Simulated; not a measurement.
## ZnS (F-43m): free strain along [001] against strain, fitted and tested on a withheld row

The database entry behind the starting cell differs from later determinations by our own check (about 0.1 % short), so it need not match the best structure at ambient conditions.

System: ZnS (F-43m), 1 S and 1 Zn in the cell. From the study “ZnS (F-43m) under biaxial strain in the (001) plane”.

Method: DFT LDA, scalar-relativistic, plane waves, PAW; PAW set soft_1. Settings shared by all rows: cutoff 420 eV. The PAW files were made for PBE; the program adapts parts of them to the functional of the run, but their partial waves stay those of PBE, an approximation that was not tested in this session. Only the zone centre was solved, so an instability at another wavevector cannot show here.

Stress is positive in compression; energies are extrapolated to zero smearing, and E0 is that at rest; the axis is the normal of the plane; the edges not held and the atoms are relaxed in each cell.

The table, with one value held back:

```csv
strain (%),free strain along [001] (%)
-4,4.763
-3,?
-2,2.407
-1,1.210
0,0.000
1,-1.244
2,-2.496
3,-3.772
4,-5.071
```

Q: Choose a law, fit it, and give the withheld free strain along [001] (strain = -3 %).

**Law.** A free edge answers a strain in proportion at first, so a cubic holds the ratio and its change. In symbols, y = c0 + c1 x + c2 x² + c3 x³, both in %, with free strain along [001] in %.

**Fit.** Least squares on 8 rows gives c0 = -0.005823, c1 = -1.22524, c2 = -0.0092933 and c3 = -2.4920e-4.

```csv
strain (%),computed,fit,computed − fit
-4,4.763,4.7624,0.0006
-2,2.407,2.4095,-0.0025
-1,1.210,1.2104,-0.0004
0,0.000,-0.0058,0.0058
1,-1.244,-1.2406,-0.0034
2,-2.496,-2.4955,-0.0005
3,-3.772,-3.7719,-0.0001
4,-5.071,-5.0714,0.0004
```

At zero strain the ratio is −c1 = 1.23, which for a (001) plane of a cubic crystal is 2 C12/C11.

**Prediction.** At strain = -3 % the law predicts 3.5930 %. The computed value is 3.591 %, 0.0020 below the prediction (0.1 % of it). The row lies between fitted rows, so this is an interpolation. The miss is smaller than the rms residual of the fit, 0.0026.

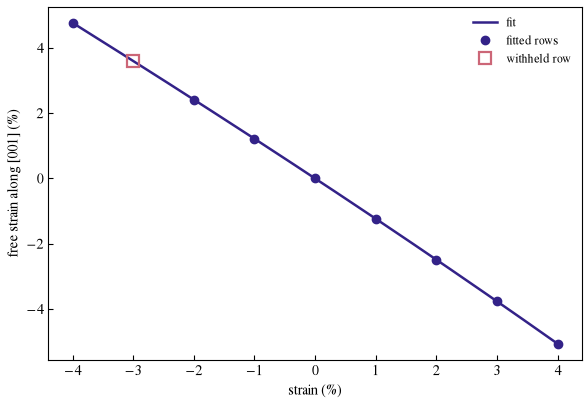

The rows, the fitted law and the withheld row.

Measured cost of this study's runs, whether or not they are used above (LDA, ZnS, 2 atoms, cutoff 420 eV), all on 4 threads of Arm Neoverse V2, shared host:

| run | k-mesh | runs | wall time |
| --- | --- | --- | --- |
| cell relaxation | 10×10×10 | 1 | 3.9 s |
| cell relaxation | 12×12×12 | 9 | 3.2 to 13 s each |
| DFPT phonons | 12×12×12 | 9 | 26 to 94 s each |

[Logs are printed without paths, hosts, clocks, repeated set-up lines and the standing remarks that a program may print on its own settings, such as how far it seeks lower states.]

[Hosts, paths, dates, database ids (printed as entryN), source tags and the programs' standing remarks are cut or masked in the printed files.]
